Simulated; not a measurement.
## C2H8AlFO: single-point calculation

C2H8AlFO, computed with RKS PBE0-D4/def2-TZVPP.

The geometry is a transition state. The reaction was set up to form Al1–O6 and C2–H5 and to break Al1–C2 and H5–O6 (atoms counted from 1 in the order of the input); sticks are drawn by distance alone. The geometry comes from this level: PBE0-D4/def2-TZVP.

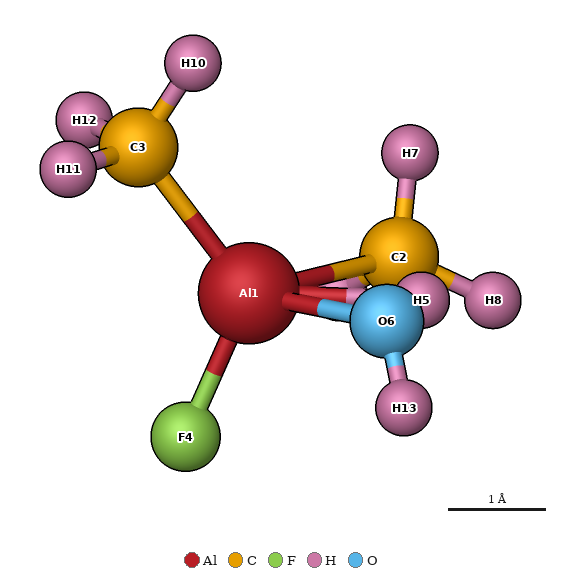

**Figure 1.** The structure (ball-and-stick view, seen at a tilt; atoms are numbered from 1 in the order of the input). Sticks mark near contacts. Bond lengths as drawn: Al–C 1.94 to 2.11 Å, Al–F 1.67 Å, Al–H 1.80 Å, Al–O 1.86 Å, C–H 1.09 to 1.10 Å and H–O 0.96 to 1.20 Å.

**Input file**
```yaml
crystal:
  periodic: [false, false, false]
  atoms:
    - {symbol: Al, position_ang: [-0.617135, -0.181071, 0.092947]}
    - {symbol: C, position_ang: [1.348887, -0.273248, 0.853784]}
    - {symbol: C, position_ang: [-0.726312, -0.214370, -1.839834]}
    - {symbol: F, position_ang: [-1.603747, -1.167167, 1.003166]}
    - {symbol: H, position_ang: [0.420519, 0.846367, 1.137357]}
    - {symbol: O, position_ang: [-0.581298, 1.470690, 0.946577]}
    - {symbol: H, position_ang: [2.052229, -0.047919, 0.049761]}
    - {symbol: H, position_ang: [1.823856, 0.018683, 1.797265]}
    - {symbol: H, position_ang: [1.258898, -1.365342, 0.939628]}
    - {symbol: H, position_ang: [-0.116268, 0.570755, -2.294611]}
    - {symbol: H, position_ang: [-1.756510, -0.070870, -2.178648]}
    - {symbol: H, position_ang: [-0.387233, -1.171950, -2.245628]}
    - {symbol: H, position_ang: [-1.115886, 1.585443, 1.738135]}
basis:
  gaussian: {orbitals: def2-TZVPP}
hamiltonian: {xc: pbe0, dispersion: d4}
output: {orbitals: {seedname: orbitals}}
```

Launched with:
```bash
dft run in.yaml --threads 8 --pin off --events-out ev --progress --plain --max-ram 19148MiB
```

**Log**
```
Functional definition: PBE0
  name "PBE0"
  cite "Adamo & Barone, J. Chem. Phys. 110, 6158 (1999) doi:10.1063/1.478522"
  cite "Perdew, Burke & Ernzerhof, Phys. Rev. Lett. 77, 3865 (1996) doi:10.1103/PhysRevLett.77.3865"
  parent pbe
  parameter a = 0.25
  parameter kappa = 0.804
  parameter beta = 0.06672455060314922
  exchange = (1 - a)*pbe_x(kappa = kappa, mu = beta*pi^2/3) + a*exact_x
  correlation = pbe_c(beta = beta)
1439 factors; their error is unknown
mean field evaluation 1: about -13546.9650 eV, gradient 8.6e1 eV
mean field evaluation 2: about -13540.2320 eV, gradient 1.0e2 eV
mean field evaluation 4: about -13560.7365 eV, gradient 4.4e0 eV
mean field evaluation 8: about -13560.7785 eV, gradient 8.2e-2 eV
mean field evaluation 16: about -13560.7947 eV, gradient 2.9e-5 eV
mean field -13560.79473352 eV, -498.3500146202 hartree, gradient 2.9e-5 eV, S^2 0.000000; 0 other end points of the search recorded, 0 dependent functions left out
reference -13560.79476908 eV, -498.3500159269 hartree; 25, 25 occupied and 253, 253 virtual orbitals, 1439 factors
Total energy: -13560.98154471 eV, -498.3568798048 hartree
```

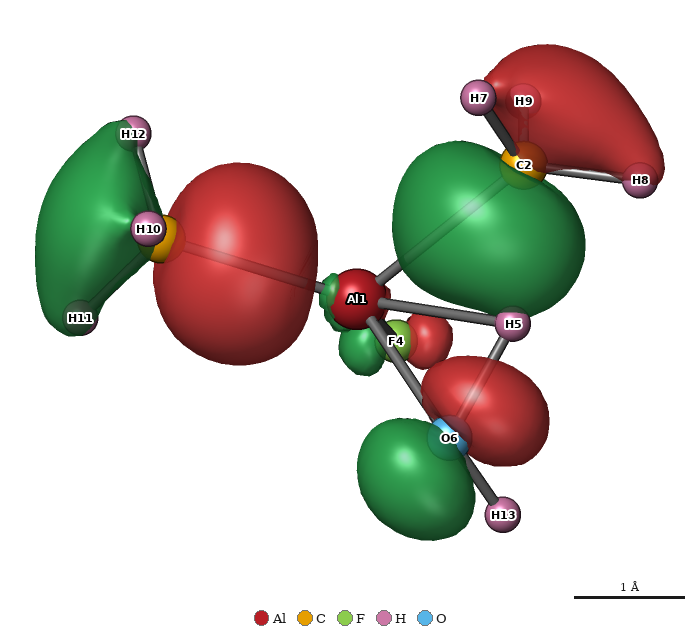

**Figure 2.** The HOMO at ±0.15 Å⁻³ᐟ² (green and red are the two phases), seen at a tilt. Its weight (Hirshfeld) is mainly on C2 (25 %), C3 (25 %), O6 (15 %) and Al1 (15 %). Its energy is −7.80 eV.

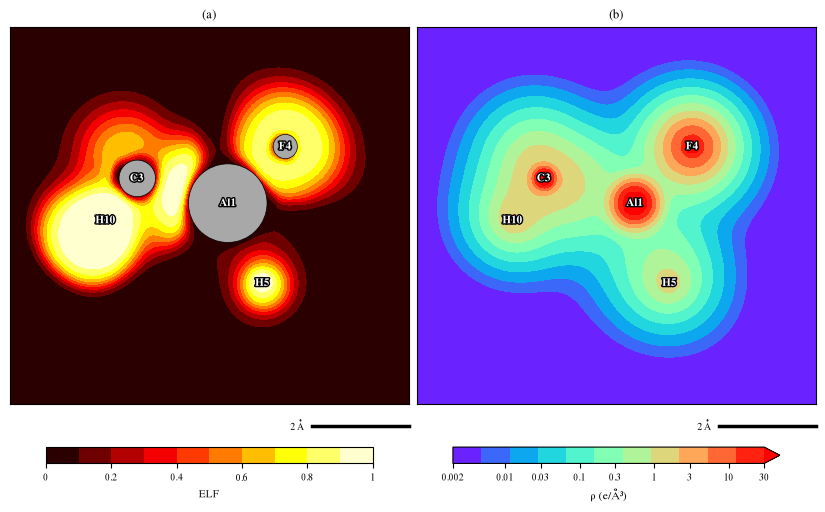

**Figure 3.** (a) electron localisation function; (b) total electron density on the plane of atoms C3, Al1 and H5. Grey discs, where drawn, cover atomic cores. Al–F (1.67 Å): ρ is about 0.88 e/Å³ halfway; the ELF peaks at about 0.85 in the valence shell of F, 0.5 Å from its nucleus, and is about 0.40 at the midpoint. Al–H (1.80 Å): ρ is about 0.32 e/Å³ halfway; the ELF climbs to about 0.90 towards the hydrogen.

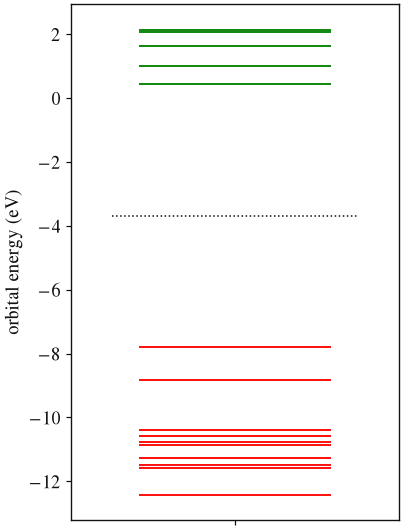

**Figure 4.** Orbital energies near the frontier; the dotted line parts filled from empty levels, and levels within 0.02 eV of each other stand side by side. Highest filled −7.80 eV, lowest empty 0.43 eV, 8.23 eV apart.

**Results in brief**

```csv
quantity,value
outcome,converged
total energy,−13560.9815 eV
mean-field energy,−13560.7948 eV
dispersion energy,−0.1868 eV
SCF solution under orbital rotations,stable
HOMO,−7.80 eV
LUMO,0.43 eV
hardware,"8 threads of Arm Neoverse V1, 23 GiB of memory available, shared host"
wall time,2.1 s (CPU time 14 s)
peak memory,0.71 GiB
```
